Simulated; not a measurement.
# Run report: InGa3N4, single-point calculation

System: InGa3N4 (P3m1, 8 atoms in the cell).
Method: DFT, PBE, plane waves, PAW, no spin polarisation.

The structure derives from a Materials Project entry.

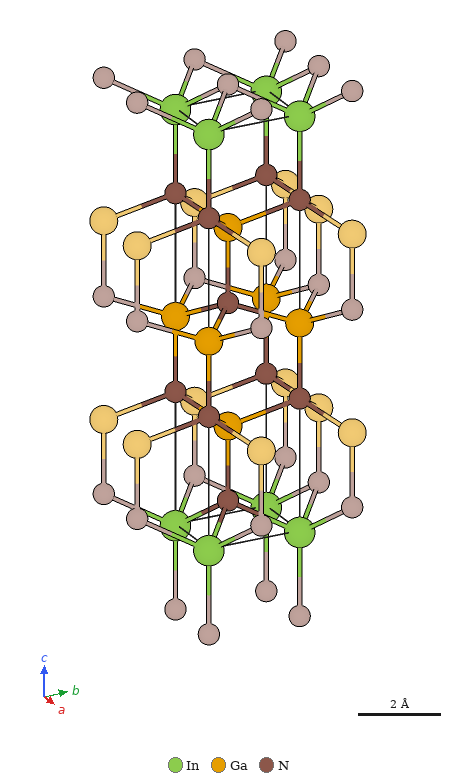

Figure 1. The structure as given in the input (ball-and-stick view of the cell of the calculation, seen slightly off an axis; neighbours outside the cell are drawn fainter). Near neighbours in the crystal (not all of them lie inside the picture): In has 4 N at 2.03 to 2.10 Å; Ga has 4 N at 1.87 to 1.92 Å; N has 1 Ga at 1.87 Å and 3 In at 2.03 Å; N has 4 Ga at 1.89 to 1.92 Å; N has 3 Ga at 1.92 Å and 1 In at 2.10 Å.

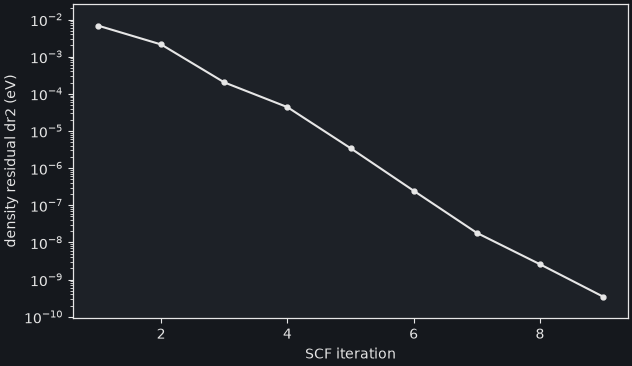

Figure 2. Convergence of the self-consistent field: density residual dr2 against the SCF iteration. The residual falls at every step.

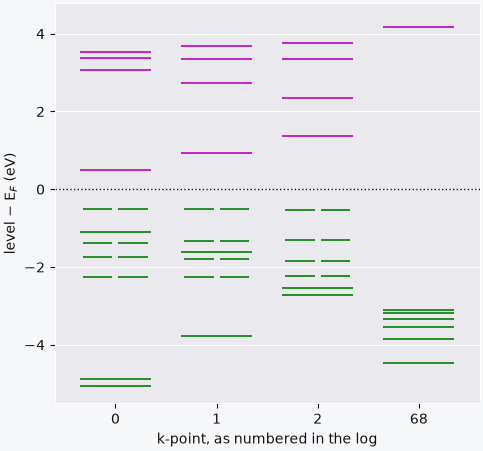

Figure 3. Kohn–Sham levels near the Fermi level (dotted) at the few k-points that the log prints; levels within 0.02 eV of each other stand side by side. Among these points the highest filled and lowest empty levels are 1.01 eV apart, which is the gap on the mesh.

The input and output of the run follow.

Input file:
```yaml
crystal:
  lattice:
    - [3.1573690878, 0.0, 0.0]
    - [-1.5786845439, 2.7343618391, 0.0]
    - [0.0, 0.0, 10.433949842]
  atoms:
    - { symbol: In, position: [0.0, 0.0, 0.9955797535] }
    - { symbol: Ga, position: [0.6666666667, 0.3333333333, 0.2603274762] }
    - { symbol: Ga, position: [0.6666666667, 0.3333333333, 0.7375887345] }
    - { symbol: Ga, position: [0.0, 0.0, 0.4987327033] }
    - { symbol: "N", position: [0.6666666667, 0.3333333333, 0.0814070372] }
    - { symbol: "N", position: [0.6666666667, 0.3333333333, 0.5561397725] }
    - { symbol: "N", position: [0.0, 0.0, 0.3173381928] }
    - { symbol: "N", position: [0.0, 0.0, 0.79468733] }
basis:
  ecutwfc: 420
kpoints:
  mp_grid: { grid: [12, 12, 4] }
hamiltonian:
  xc: pbe
scf:
  occupations: { method: gaussian, width: 0.02 }
  convergence: { dr2_threshold: 1.0e-09 }
output:
  forces: true
  eigenvalues: true
  stress: true
```

Launch command:
```bash
dft run input.yaml --threads 2 --pin off --max-ram 5120MiB --backend cpu --events-out ev --progress --plain --runs-dir out
```

What the program printed:
```
Warning: output.stress: scf.convergence.dr2_threshold = 1e-9 eV is looser than the 8e-10 eV advised for a printed stress (1e-10 eV for each atom of the cell: 8). What an SCF threshold leaves in a stress goes as its square root, and in the free energy as the threshold itself, and one threshold admits the most on a small cell: of the crystals measured, under no hybrid functional and no lock of the moments, on runs that ended without the residual-converged pass, on stresses that held no estimate of that error, the worst erred by over 100 MPa in a component at 1e-7 eV an atom and by under 5 at 1e-10. Set scf.convergence.dr2_threshold to 8e-10 eV or tighter. The threshold is an SCF's pass mark: one that does not reach it within its budget of iterations ends unconverged, or closes short of it on a stop that the run arms, and scf.convergence.dr2_threshold's page says what that costs each kind of run
Engine: dft, aarch64-unknown-linux-gnu
Pseudopotentials: kind: paw
Pseudopotential: In, paw, valence charge 13, recommended cutoff 420 eV (normal), In.paw
Pseudopotential: Ga, paw, valence charge 13, recommended cutoff 420 eV (normal), Ga.paw
Pseudopotential: N, paw, valence charge 5, recommended cutoff 420 eV (normal), N.paw
Functional definition: PBE
  parameter kappa = 0.804
  parameter beta = 0.06672455060314922
  exchange = pbe_x(kappa = kappa, mu = beta*pi^2/3)
  correlation = pbe_c(beta = beta)
Crystal: 8 atoms, lattice volume = 90.080 Å³
Basis set: ecut = 420 eV, 1763 PW (Γ), exchange–correlation on 48×48×144 points (8 copies of the dense FFT grid, shifted against one another)
Bands: 44, of which v1, the nominal top of the filled ones, is band 36 counted from 1 (35 counted from 0)
Symmetry: 6 space group operations
Space group: P3m1 (ITA 156), of the structure as read, at distance tolerance 4.5e-5 Å
k-points: 69 of 576 (time reversal used)
Non-local potential: In, projectors of the file, l = 0: 2, l = 1: 2, l = 2: 2, l = 3: 2
Non-local potential: Ga, projectors of the file, l = 0: 2, l = 1: 2, l = 2: 3, l = 3: 1
Non-local potential: N, projectors of the file, l = 0: 2, l = 1: 2, l = 2: 1
PAW form: soft (Blöchl's): semilocal exchange-correlation on the pseudo side does not see the compensation charge
PAW one-centre angular grid: In, 590 points (default); XC on 64 Gauss nodes
PAW one-centre angular grid: Ga, 590 points (default); XC on 64 Gauss nodes
PAW one-centre angular grid: N, 110 points (default); XC on 64 Gauss nodes
Initial density: superposition of atomic densities (neutral atoms: chi_scale 0, normalization atom), corrected by the library's trained network
Initial wavefunctions: pseudopotential atomic-orbital guess
Functional: x = pbe(κ = 0.804, μ = 0.2195149727645171), c = pbe(β = 0.06672455060314922)
SCF iter   1: F=—  HF=-18484.027081 eV  |F-HF|=—  |Δ(HF+E_count)|=         —  Δρ=2.28e-3  dr2=6.85e-3  ethr=1.77e-3  ⟨swp⟩=6.5  Hψ=11759  notcnv=0  defer=2
preconditioner: auto → Resta (q_TF=auto, 2.628 Å⁻¹)  ε∞=5.0  [insulator: Δε(μ)=0.977 eV  Ē_g=16.689 eV  σ=0.020 eV  W_gap=1.00  n_scr=38 (ndim 8)  ℏωp=33.2 eV  f_vac=0.002  D(μ)=0.00/eV (n_scr^D=0)  ε∞_Penn≈5.0]
SCF iter   2: F=—  HF=-18484.026177 eV  |F-HF|=—  |Δ(HF+E_count)|=   9.04e-4  Δρ=1.07e-3  dr2=2.13e-3  ethr=9.52e-6  ⟨swp⟩=2.0  Hψ=6302  notcnv=0  defer=216
SCF iter   3: F=—  HF=-18484.026059 eV  |F-HF|=—  |Δ(HF+E_count)|=   1.18e-4  Δρ=3.37e-4  dr2=2.03e-4  ethr=2.96e-6  ⟨swp⟩=2.7  Hψ=5479  notcnv=0  defer=147
automatic band count: iteration 3 solves 43 bands in place of 44: the levels show a gap, and the empty bands left out lie too high to hold charge; the band table lists the bands solved (type scf.n_extra_bands for more)
SCF iter   4: F=—  HF=-18484.026005 eV  |F-HF|=—  |Δ(HF+E_count)|=   5.48e-5  Δρ=1.67e-4  dr2=4.38e-5  ethr=2.83e-7  ⟨swp⟩=2.0  Hψ=5184  notcnv=0  defer=147
SCF iter   5: F=—  HF=-18484.026036 eV  |F-HF|=—  |Δ(HF+E_count)|=   3.19e-5  Δρ=5.70e-5  dr2=3.44e-6  ethr=6.08e-8  ⟨swp⟩=2.0  Hψ=5056  notcnv=0  defer=147
SCF iter   6: F=—  HF=-18484.026037 eV  |F-HF|=—  |Δ(HF+E_count)|=   3.22e-7  Δρ=1.54e-5  dr2=2.46e-7  ethr=4.78e-9  ⟨swp⟩=2.3  Hψ=4073  notcnv=0  defer=147
SCF iter   7: F=—  HF=-18484.026037 eV  |F-HF|=—  |Δ(HF+E_count)|=   8.63e-8  Δρ=4.81e-6  dr2=1.81e-8  ethr=3.41e-10  ⟨swp⟩=2.7  Hψ=5171  notcnv=0  defer=147
SCF iter   8: F=—  HF=-18484.026037 eV  |F-HF|=—  |Δ(HF+E_count)|=   1.45e-8  Δρ=2.19e-6  dr2=2.59e-9  ethr=2.51e-11  ⟨swp⟩=2.0  Hψ=5279  notcnv=0  defer=147
SCF iter   9: F=-18484.026037 eV  HF=-18484.026037 eV  |F-HF|=3.97e-10  |Δ(HF+E_count)|=   1.82e-9  Δρ=6.97e-7  dr2=3.48e-10  ethr=1.39e-12  ⟨swp⟩=8.9  Hψ=12637  notcnv=0
SCF 1 converged in 9 iterations: F = -18484.026037 eV  dr2 = 3.48e-10
  greatest PAW one-centre occupation: 0.995 electrons in one spin orbital (limit 2), on the Ga atom at site 2 (counted from 0), in its partial waves of l = 2
SCF converged after 9 iterations
Free energy (F): -18484.026037 eV
Harris-Foulkes:  -18484.026037 eV  (|F-HF|=3.97e-10)
Internal energy: -18484.026037 eV  (E = F + TS)
E sigma→0 (E₀):  -18484.026037 eV
Fermi energy:    12.167614 eV
--- Per-component energies (eV) ---
  E_band       = 81.941266
  E_kinetic    = 1132.310341
  E_local      = -6948.934049  (includes V_loc(G=0)·N_el)
  E_nonlocal   = 1840.413930
  E_hartree    = 3140.750525
  E_xc         = -666.563230
  E_vxc        = -584.763779  (∫ρ·V_xc dr)
  E_paw        = -10646.669738  (= ΣΔE_a)
  E_vpaw       = -1638.586443  (= ΣTr[D̂ρ^β])
  E_aug_tail   = 0.000103  (compensation charges beyond the density's cutoff)
  E_ewald      = -6335.333920
  E_smearing   = -0.000000  (= −TS)
  E_closure    = -0.000000  (closes the sum)
  Σ components = -18484.026037   (vs F -18484.026037, Δ=0.00e0)
--- Forces (eV/Å), atoms counted from 1 ---
  atom   1  In     0.00000000    -0.00000000    -0.00432476
  atom   2  Ga    -0.00000000     0.00000000    -0.00642173
  atom   3  Ga    -0.00000000     0.00000000     0.00191300
  atom   4  Ga     0.00000000    -0.00000000     0.00018638
  atom   5  N      0.00000000    -0.00000000     0.00386461
  atom   6  N     -0.00000000     0.00000000     0.00046978
  atom   7  N      0.00000000    -0.00000000     0.00061350
  atom   8  N      0.00000000    -0.00000000     0.00370020
  max |Σ_I F_I| component: 9.79e-7 eV/Å
--- Stress (GPa, compression-positive) ---
       26.081699       0.000000       0.000000
        0.000000      26.081699      -0.000000
        0.000000      -0.000000      26.034981
  P = ⅓ Tr σ = 26.0661 GPa (260.661 kbar)
--- Band table (eV; the first three rows and the last of 69) ---
  k-point 0: bands = ["-5.3075", "-4.7552", "-4.5139", "-4.1592", "-2.6201", "-2.6201", "-2.4815", "-2.4315", "-2.4315", "-2.2740", "-2.2740", "-2.2466", "-2.2466", "-2.1735", "-2.1735", "-2.0625", "-2.0248", "-2.0248", "-1.9939", "-1.8224", "-1.8224", "-1.6592", "-1.6592", "-0.5553", "3.7728", "7.1095", "7.2881", "9.9001", "9.9001", "10.4199", "10.4199", "10.7860", "10.7860", "11.0769", "11.6624", "11.6624", "12.6725", "15.2217", "15.5303", "15.6943", "18.7923", "20.2827", "20.7620"]
  k-point 1: bands = ["-5.2847", "-4.8210", "-4.4778", "-4.1567", "-2.6201", "-2.6201", "-2.4812", "-2.4315", "-2.4315", "-2.2757", "-2.2757", "-2.2435", "-2.2435", "-2.2270", "-2.1748", "-2.1748", "-2.0249", "-2.0249", "-1.8224", "-1.8224", "-1.6893", "-1.6592", "-1.6592", "-0.7497", "4.0993", "6.0133", "8.3963", "9.9146", "9.9146", "10.3722", "10.3722", "10.5476", "10.8281", "10.8281", "11.6547", "11.6547", "13.0929", "14.8921", "15.5133", "15.8426", "18.8548", "20.4485", "20.7728"]
  k-point 2: bands = ["-5.2575", "-4.8813", "-4.4520", "-4.1541", "-2.6202", "-2.6202", "-2.4809", "-2.4315", "-2.4315", "-2.2888", "-2.2771", "-2.2771", "-2.2407", "-2.2407", "-2.1762", "-2.1762", "-2.0249", "-2.0249", "-1.8223", "-1.8223", "-1.6591", "-1.6591", "-1.3490", "-1.0790", "4.8319", "5.0260", "9.4401", "9.6401", "9.9311", "9.9311", "10.3283", "10.3283", "10.8638", "10.8638", "11.6464", "11.6464", "13.5326", "14.5226", "15.5075", "15.9228", "18.9161", "20.5908", "21.0157"]
  k-point 68: bands = ["-4.2952", "-4.2946", "-4.1936", "-3.9423", "-2.5384", "-2.4152", "-2.3952", "-2.3481", "-2.2806", "-2.1692", "-2.1465", "-2.1284", "-2.0776", "-2.0208", "-1.9588", "-1.9256", "-1.8506", "-1.8402", "-1.8257", "-1.7736", "-0.4023", "-0.2935", "-0.1299", "0.8201", "4.8396", "5.0249", "5.2876", "5.6455", "6.1593", "6.1833", "7.6920", "8.3065", "8.6178", "8.8413", "8.9887", "9.0544", "16.3511", "17.2586", "17.6730", "17.9052", "18.8125", "19.1479", "19.1581"]
```

Results in brief:

```tsv
quantity	value
outcome	converged
space group (tolerance 0.01 Å)	P3m1 (156)
electrons treated	72
free energy	−18484.0260 eV
Fermi energy	12.168 eV
gap on the k-point mesh	1.01 eV
pressure	26.07 GPa
largest force (length of the vector)	0.006 eV/Å
hardware	2 threads of Arm Neoverse V1, 24 GiB of memory available, shared host
wall time	15 s (CPU time 30 s)
peak memory	0.48 GiB
```

Remarks:

Settings chosen away from the usual ones: scf.convergence.dr2_threshold set to 1e-09. The program warns: the SCF threshold is looser than advised for the printed stress. The cell is under a pressure of 26 GPa at this level, so it is not at its equilibrium volume.
